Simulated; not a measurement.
# Sensitivity of the G0W0 gap of KCl (Sylvite)

A base run on KCl (Sylvite), then changed inputs.

Main program and level: unnamed code; G0W0 on PBE, plane waves, PAW.

**1. Set-up**

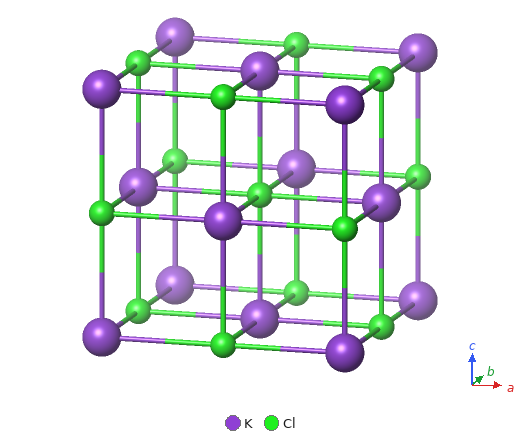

Start, viewed slightly off an axis; potassium purple, chlorine green. This picture shows the conventional cell, with its axes. Some periodic images of atoms are drawn too.

The cell and positions come from the Crystallography Open Database and are kept as given unless a step says otherwise. The default PAW set here is soft_2. Its files were made with PBE.

**2. The base run: 4×4×4 mesh, 185 empty bands, screening to 120 eV**

Now the one-shot GW correction: screening in the RPA, then the self-energy of the levels asked for.

input.yaml reads:

```yaml
crystal:
  lattice:
    - [0.0, 3.14647, 3.14647]
    - [3.14647, 0.0, 3.14647]
    - [3.14647, 3.14647, 0.0]
  atoms:
    - { symbol: K, position: [0.0, 0.0, 0.0] }
    - { symbol: Cl, position: [0.5, 0.5, 0.5] }
kpoints:
  mp_grid: { grid: [4, 4, 4] }
hamiltonian:
  xc: pbe
scf:
  occupations: { method: fixed }
gw:
  n_empty_bands: 185
  ecut_chi: 120
  qp_bands: [v2, c2]
  qp_kpoints: band_edges
  screening: { model: contour_deformation }
```

Started as:

```sh
$ dft run input.yaml --threads 3 --pin off --max-ram 92160MiB --backend cuda --events-out ev --progress --plain --runs-dir out --devices 1 --max-vram 13GiB
```

Numbers of over 12 decimals in the logs are rounded to 6 here.

Output:

```text
GPUs: using 1 of 1 available (devices: 1).
Engine: dft, x86_64-unknown-linux-gnu
Pseudopotentials: kind: paw
Pseudopotential: K, paw, valence charge 9, recommended cutoff 420 eV (normal), K.paw
Pseudopotential: Cl, paw, valence charge 7, recommended cutoff 420 eV (normal), Cl.paw
Functional definition: PBE
  parameter kappa = 0.804
  parameter beta = 0.066725
  exchange = pbe_x(kappa = kappa, mu = beta*pi^2/3)
  correlation = pbe_c(beta = beta)
device memory: the entry about to start is reckoned to put 0.8 GiB on a device that reports 58.2 GiB free (of which the cap on the GPU budget leaves the run 13.0 GiB)
GPU FFT provider: cuFFT
GPU libraries: cuBLAS 13.8.2, cuFFT 12.4.0, cuSOLVER 12.3.4
Crystal: 2 atoms, lattice volume = 62.302 Å³
Basis set: ecut = 420 eV, 1243 PW (Γ)
Bands: 12, of which v1, the nominal top of the filled ones, is band 8 counted from 1 (7 counted from 0)
Symmetry: 48 space group operations
Space group: Fm-3m (ITA 225), of the structure as read, at distance tolerance 4.0e-5 Å
k-points: 8 of 64
Non-local potential: K, projectors of the file, l = 0: 3, l = 1: 2, l = 2: 2
Non-local potential: Cl, projectors of the file, l = 0: 2, l = 1: 2, l = 2: 2
PAW form: soft (Blöchl's): semilocal exchange-correlation on the pseudo side does not see the compensation charge
PAW one-centre angular grid: K, 110 points (default); XC on 64 Gauss nodes
PAW one-centre angular grid: Cl, 110 points (default); XC on 64 Gauss nodes
Initial density: superposition of atomic densities (neutral atoms: chi_scale 0, normalization atom), corrected by the library's trained network
Initial wavefunctions: pseudopotential atomic-orbital guess
GPU buffer pool allocated for 27000 grid points (all kernels)
GPU transforms: local potential and band sums: pruned to the plane-wave sphere, on 30×30×30
Functional: x = pbe(κ = 0.804, μ = 0.219515), c = pbe(β = 0.066725)
SCF iter   1: F=—  HF=-2621.220130 eV  |F-HF|=—  |Δ(HF+E_count)|=         —  Δρ=2.11e-4  dr2=1.54e-5  ethr=1.77e-3  ⟨swp⟩=4.4  Hψ=520  notcnv=0  defer=12
preconditioner: auto → none  [insulator: Δε(μ)=5.182 eV  Ē_g=15.281 eV  n_scr=14 (ndim 8)  ℏωp=17.6 eV  f_vac=0.081  ε∞_Penn≈2.3]
SCF iter   2: F=—  HF=-2621.219890 eV  |F-HF|=—  |Δ(HF+E_count)|=   2.40e-4  Δρ=2.71e-4  dr2=6.80e-5  ethr=9.63e-8  ⟨swp⟩=3.4  Hψ=295  notcnv=0  defer=13
SCF iter   3: F=—  HF=-2621.219875 eV  |F-HF|=—  |Δ(HF+E_count)|=   1.44e-5  Δρ=1.55e-4  dr2=2.10e-5  ethr=9.63e-8  ⟨swp⟩=2.0  Hψ=128  notcnv=0  defer=13
SCF iter   4: F=—  HF=-2621.219873 eV  |F-HF|=—  |Δ(HF+E_count)|=   2.09e-6  Δρ=5.52e-5  dr2=2.56e-6  ethr=9.63e-8  ⟨swp⟩=2.0  Hψ=152  notcnv=0  defer=14
SCF iter   5: F=—  HF=-2621.219872 eV  |F-HF|=—  |Δ(HF+E_count)|=   6.82e-7  Δρ=2.19e-5  dr2=3.97e-7  ethr=1.60e-8  ⟨swp⟩=2.0  Hψ=117  notcnv=0  defer=14
[...]
G₀W₀ screening: q 1/8
[... further progress lines ...]
device memory: the entry about to start is reckoned to put 0.3 GiB on a device that reports 57.0 GiB free (of which the cap on the GPU budget leaves the run 13.0 GiB)
NSCF: frozen V_eff on 1 k-points
SCF converged after 6 iterations
Free energy (F): -2621.219872 eV
Harris-Foulkes:  -2621.219872 eV  (|F-HF|=3.07e-8)
Internal energy: -2621.219872 eV  (E = F + TS)
E sigma→0 (E₀):  -2621.219872 eV
Fermi energy:    0.853681 eV
--- Per-component energies (eV) ---
  E_band       = -131.537324
  E_kinetic    = 416.295583
  E_local      = -835.243276  (includes V_loc(G=0)·N_el)
  E_nonlocal   = 41.058505
  E_hartree    = 280.134008
  E_xc         = -243.261756
  E_vxc        = -288.141458  (∫ρ·V_xc dr)
  E_paw        = -1441.182376  (= ΣΔE_a)
  E_vpaw       = -25.772280  (= ΣTr[D̂ρ^β])
  E_aug_tail   = 0.000085  (compensation charges beyond the density's cutoff)
  E_ewald      = -839.020646
  E_smearing   = -0.000000  (= −TS)
  E_closure    = 0.000000  (closes the sum)
  Σ components = -2621.219872   (vs F -2621.219872, Δ=0.00e0)
--- Band table (eV; the first three rows and the last of 8) ---
  k-point 0: bands = [... 4 lower, -9.7997, 0.8537, 0.8537, 0.8537, 6.0426, 9.2168, 9.2168, 9.2168]
  k-point 1: bands = [... 4 lower, -9.6738, 0.2677, 0.6853, 0.6853, 7.2988, 9.0094, 9.9621, 9.9621]
  k-point 2: bands = [... 4 lower, -9.5596, -0.1989, 0.5285, 0.5285, 8.4347, 9.4560, 11.3516, 11.3516]
  k-point 7: bands = [... 4 lower, -9.7107, 0.3673, 0.3817, 0.3817, 8.8818, 8.8818, 10.2917, 10.7063]
--- G₀W₀: contour deformation, 6 samples at zero and on the imaginary axis and 2 off it, 64 q-points, 185 empty bands' worth ---
  eigenvalues of the whole cell's RPA ε∞ on this k-mesh (on a slab, of 1 + 4πα/V) = 2.1737, 2.1737, 2.1737; static W/v taken at q = 0 is 0.460044
  bands read: the sum over 193 bands ends inside a degenerate multiplet in 3 slots, whose members it reads at an even weight; the widest, k=0: bands 192 to 194 (counted from 1) at 2/3 each
  gw.qp_kpoints: band_edges: 8 of 8 stored k-points solved, in 1 pass; an edge of the gap read off the rows below is read off those points alone
    ik  band        ε_KS         Σx   Σc(E_QP)       V_xc       Z   E_QP_lin       E_QP  E_QP is
     0     7      0.8537   -20.8086     2.4583   -16.3627  0.8008    -1.1828    -1.1340  root
     0     8      0.8537   -20.8086     2.4583   -16.3627  0.8008    -1.1828    -1.1340  root
     0     9      6.0426    -4.2173    -3.0044    -7.9235  0.8683     6.7479     6.7444  root
     0    10      9.2168    -4.2390    -3.3558    -9.1828  0.8604    10.8274    10.8047  root
     1     7      0.6853   -20.4939     2.4760   -16.0092  0.8003    -1.3747    -1.3233  root
     1     8      0.6853   -20.4939     2.4760   -16.0092  0.8003    -1.3747    -1.3233  root
     1     9      7.2988    -4.8886    -3.0689    -8.7549  0.8608     8.1011     8.0962  root
     1    10      9.0094    -4.2258    -3.2648    -8.8044  0.8579    10.3390    10.3231  root
[...]
7     7      0.3817   -20.1252     2.5203   -15.5257  0.8009    -1.7552    -1.6976  root
     7     8      0.3817   -20.1252     2.5203   -15.5257  0.8009    -1.7552    -1.6976  root
     7     9      8.8818    -4.2775    -3.2159    -8.6986  0.8568    10.1004    10.0870  root
     7    10      8.8818    -4.2775    -3.2159    -8.6986  0.8568    10.1004    10.0870  root
```

It took 12 s on 1 × NVIDIA H100 80GB HBM3 (shared by 6 runs) with 3 threads of AMD EPYC 7R13 (Zen 3), shared host; peak memory 1.1 GiB; 6 s of CPU time.

Reading the cycles: dr2 is the Hartree energy of the density residual (eV), the measure of convergence; HF is the Harris–Foulkes estimate of the energy, which meets the free energy F at convergence.

Numbers from this step:

- bands summed: 193
- RPA ε∞ on this mesh (eigenvalues): 2.174, 2.174, 2.174
- plane waves in the screening matrix: 169
- q-points in the mesh: 64
- G0W0 gap on the mesh: 7.878 eV
- k of the valence top: 0, 0, 0
- k of the conduction bottom: 0, 0, 0
- starting gap on the mesh: 5.189 eV
- Z at the valence top: 0.8008
- Z at the conduction bottom: 0.8683
- least direct G0W0 gap on the computed points: 7.878 eV

The gap on the mesh goes from 5.19 eV to 7.88 eV, a correction of +2.69 eV. Between the two edge states, bare exchange in place of the xc potential would open the gap by 8.15 eV, and correlation takes back 5.46 eV.

**3. Variant: accuracy level**

Changes to input.yaml since step 2:

```diff
@@ -15,4 +15,4 @@
 gw:
-  n_empty_bands: 185
-  ecut_chi: 120
+  n_empty_bands: 141
+  ecut_chi: 100
   qp_bands: [v2, c2]
@@ -20 +20,2 @@
   screening: { model: contour_deformation }
+accuracy: high
```

Output:

```text
GPUs: using 1 of 1 available (devices: 1).
[...]
GPU FFT provider: cuFFT
GPU libraries: cuBLAS 13.8.2, cuFFT 12.4.0, cuSOLVER 12.3.4
Crystal: 2 atoms, lattice volume = 62.302 Å³
Basis set: ecut = 420 eV, 1243 PW (Γ)
Bands: 12, of which v1, the nominal top of the filled ones, is band 8 counted from 1 (7 counted from 0)
Symmetry: 48 space group operations
[...]
k-points: 8 of 64
[...]
GPU buffer pool allocated for 46656 grid points (all kernels)
[...]
SCF iter   1: F=—  HF=-2621.220135 eV  |F-HF|=—  |Δ(HF+E_count)|=         —  Δρ=2.11e-4  dr2=1.53e-5  ethr=1.77e-3  ⟨swp⟩=4.4  Hψ=520  notcnv=0  defer=12
[...]
SCF iter   6: F=-2621.219877 eV  HF=-2621.219877 eV  |F-HF|=1.72e-8  |Δ(HF+E_count)|=   1.49e-7  Δρ=5.17e-6  dr2=2.14e-8  ethr=6.25e-10  ⟨swp⟩=4.5  Hψ=444  notcnv=0
SCF 1 converged in 6 iterations: F = -2621.219877 eV  dr2 = 2.14e-8
[...]
NSCF: frozen V_eff on 8 k-points
[...]
G₀W₀ screening: q 1/8
[... further progress lines ...]
[...]
SCF converged after 6 iterations
Free energy (F): -2621.219877 eV
[...]
Internal energy: -2621.219877 eV  (E = F + TS)
E sigma→0 (E₀):  -2621.219877 eV
Fermi energy:    0.853708 eV
[...]
--- Band table (eV; the first three rows and the last of 8) ---
  k-point 0: bands = [... 4 lower, -9.7996, 0.8537, 0.8537, 0.8537, 6.0426, 9.2168, 9.2168, 9.2168]
  k-point 1: bands = [... 4 lower, -9.6738, 0.2677, 0.6854, 0.6854, 7.2988, 9.0094, 9.9621, 9.9621]
  k-point 2: bands = [... 4 lower, -9.5596, -0.1989, 0.5285, 0.5285, 8.4347, 9.4560, 11.3516, 11.3516]
  k-point 7: bands = [... 4 lower, -9.7106, 0.3673, 0.3817, 0.3817, 8.8818, 8.8818, 10.2917, 10.7063]
[...]
0     7      0.8537   -20.8086     2.5369   -16.3627  0.8021    -1.0998    -1.0553  root
     0     8      0.8537   -20.8086     2.5369   -16.3627  0.8021    -1.0998    -1.0553  root
     0     9      6.0426    -4.2174    -2.9838    -7.9235  0.8686     6.7686     6.7650  root
     0    10      9.2168    -4.2390    -3.3195    -9.1827  0.8608    10.8648    10.8409  root
     1     7      0.6854   -20.4938     2.5516   -16.0092  0.8015    -1.2947    -1.2476  root
     1     8      0.6854   -20.4938     2.5516   -16.0092  0.8015    -1.2947    -1.2476  root
     1     9      7.2988    -4.8886    -3.0400    -8.7549  0.8613     8.1304     8.1250  root
     1    10      9.0094    -4.2258    -3.2302    -8.8043  0.8582    10.3746    10.3578  root
[...]
7     7      0.3817   -20.1252     2.5911   -15.5257  0.8021    -1.6800    -1.6267  root
     7     8      0.3817   -20.1252     2.5911   -15.5257  0.8021    -1.6800    -1.6267  root
     7     9      8.8818    -4.2775    -3.1813    -8.6986  0.8571    10.1359    10.1216  root
     7    10      8.8818    -4.2775    -3.1813    -8.6986  0.8571    10.1359    10.1216  root
```

Run time: 9.7 s. Hardware: 1 × NVIDIA H100 80GB HBM3 (shared by 6 runs) with 3 threads; peak memory 1 GiB; 5.3 s of CPU time.

The G0W0 gap on the mesh is 7.820 eV.

Against the base:

| setting | base | variant |
| --- | --- | --- |
| empty bands | 185 | 141 |
| screening cutoff (eV) | 120 | 100 |
| accuracy | - | high |

| quantity | variant | base |
| --- | --- | --- |
| starting gap on the mesh | 5.189 | 5.189 |
| G0W0 gap on the mesh | 7.820 | 7.878 |
| least direct G0W0 gap on the computed points | 7.820 | 7.878 |
| Z at the valence top | 0.802 | 0.801 |
| Z at the conduction bottom | 0.869 | 0.868 |

**4. Variant: larger pair-density box**

Changes to input.yaml since step 3:

```diff
@@ -20,2 +20,2 @@
   screening: { model: contour_deformation }
-accuracy: high
+  ecutfock_ratio: 2
```

Output:

```text
GPUs: using 1 of 1 available (devices: 1).
[...]
GPU FFT provider: cuFFT
GPU libraries: cuBLAS 13.8.2, cuFFT 12.4.0, cuSOLVER 12.3.4
Crystal: 2 atoms, lattice volume = 62.302 Å³
Basis set: ecut = 420 eV, 1243 PW (Γ)
Bands: 12, of which v1, the nominal top of the filled ones, is band 8 counted from 1 (7 counted from 0)
Symmetry: 48 space group operations
[...]
k-points: 8 of 64
[...]
GPU buffer pool allocated for 27000 grid points (all kernels)
[...]
SCF iter   1: F=—  HF=-2621.220130 eV  |F-HF|=—  |Δ(HF+E_count)|=         —  Δρ=2.11e-4  dr2=1.54e-5  ethr=1.77e-3  ⟨swp⟩=4.4  Hψ=520  notcnv=0  defer=12
[...]
SCF iter   6: F=-2621.219872 eV  HF=-2621.219872 eV  |F-HF|=3.07e-8  |Δ(HF+E_count)|=   1.20e-7  Δρ=6.80e-6  dr2=3.83e-8  ethr=6.25e-10  ⟨swp⟩=4.4  Hψ=435  notcnv=0
SCF 1 converged in 6 iterations: F = -2621.219872 eV  dr2 = 3.83e-8
[...]
G₀W₀ screening: q 1/8
[... further progress lines ...]
[...]
SCF converged after 6 iterations
Free energy (F): -2621.219872 eV
[...]
Internal energy: -2621.219872 eV  (E = F + TS)
E sigma→0 (E₀):  -2621.219872 eV
Fermi energy:    0.853681 eV
[...]
--- Band table (eV; the first three rows and the last of 8) ---
  k-point 0: bands = [... 4 lower, -9.7997, 0.8537, 0.8537, 0.8537, 6.0426, 9.2168, 9.2168, 9.2168]
  k-point 1: bands = [... 4 lower, -9.6738, 0.2677, 0.6853, 0.6853, 7.2988, 9.0094, 9.9621, 9.9621]
  k-point 2: bands = [... 4 lower, -9.5596, -0.1989, 0.5285, 0.5285, 8.4347, 9.4560, 11.3516, 11.3516]
  k-point 7: bands = [... 4 lower, -9.7107, 0.3673, 0.3817, 0.3817, 8.8818, 8.8818, 10.2917, 10.7063]
[...]
0     7      0.8537   -20.8086     2.5371   -16.3627  0.8021    -1.0998    -1.0551  root
     0     8      0.8537   -20.8086     2.5371   -16.3627  0.8021    -1.0998    -1.0551  root
     0     9      6.0426    -4.2173    -2.9838    -7.9235  0.8686     6.7687     6.7650  root
     0    10      9.2168    -4.2390    -3.3194    -9.1828  0.8608    10.8649    10.8411  root
     1     7      0.6853   -20.4939     2.5518   -16.0092  0.8016    -1.2947    -1.2475  root
     1     8      0.6853   -20.4939     2.5518   -16.0092  0.8016    -1.2947    -1.2475  root
     1     9      7.2988    -4.8886    -3.0399    -8.7549  0.8613     8.1304     8.1251  root
     1    10      9.0094    -4.2258    -3.2300    -8.8044  0.8582    10.3747    10.3579  root
[...]
7     7      0.3817   -20.1252     2.5914   -15.5257  0.8021    -1.6800    -1.6265  root
     7     8      0.3817   -20.1252     2.5914   -15.5257  0.8021    -1.6800    -1.6265  root
     7     9      8.8818    -4.2775    -3.1812    -8.6986  0.8571    10.1360    10.1218  root
     7    10      8.8818    -4.2775    -3.1812    -8.6986  0.8571    10.1360    10.1218  root
```

It took 5.5 s on 1 × NVIDIA H100 80GB HBM3 (shared by 6 runs) with 3 threads; peak memory 1 GiB; 5.6 s of CPU time.

The G0W0 gap on the mesh is 7.820 eV.

Against the base:

| setting | base | variant |
| --- | --- | --- |
| empty bands | 185 | 141 |
| screening cutoff (eV) | 120 | 100 |
| ecutfock ratio | - | 2 |

| quantity | variant | base |
| --- | --- | --- |
| starting gap on the mesh | 5.189 | 5.189 |
| G0W0 gap on the mesh | 7.820 | 7.878 |
| least direct G0W0 gap on the computed points | 7.820 | 7.878 |
| Z at the valence top | 0.802 | 0.801 |
| Z at the conduction bottom | 0.869 | 0.868 |

**5. What came out**

```yaml
base: 7.88 eV, 12 s
accuracy_level: 7.82 eV, 9.7 s
larger_pair_density_box: 7.82 eV, 5.5 s
```

What this shows: Accuracy level: the gap moves by −0.06 eV. The variant differs from the base in empty bands, screening cutoff and accuracy together, so the change can't be laid to one of them. Larger pair-density box: the gap moves by −0.06 eV and the time by a factor of 0.47. The variant differs from the base in empty bands, screening cutoff and ecutfock ratio together, so the change can't be laid to one of them. All runs here use a coarse mesh and modest cutoffs; they test settings and are not final values.

[Paths, hosts, dates, memory and timing lines, banners, echoed tables and standing remarks are left out of the program output.]

[Logs are printed without paths, hosts, clocks, repeated set-up lines and the standing remarks that a program may print on its own settings, such as how far it seeks lower states.]

[Runs of the session that timed out or met a known fault of the program may be left out.]

[Cells called generated may have been cut or substituted from an entry of the Crystallography Open Database or the Materials Project.]

[Hosts, paths, dates, database ids (printed as entryN), source tags and the programs' standing remarks are cut or masked in the printed files.]
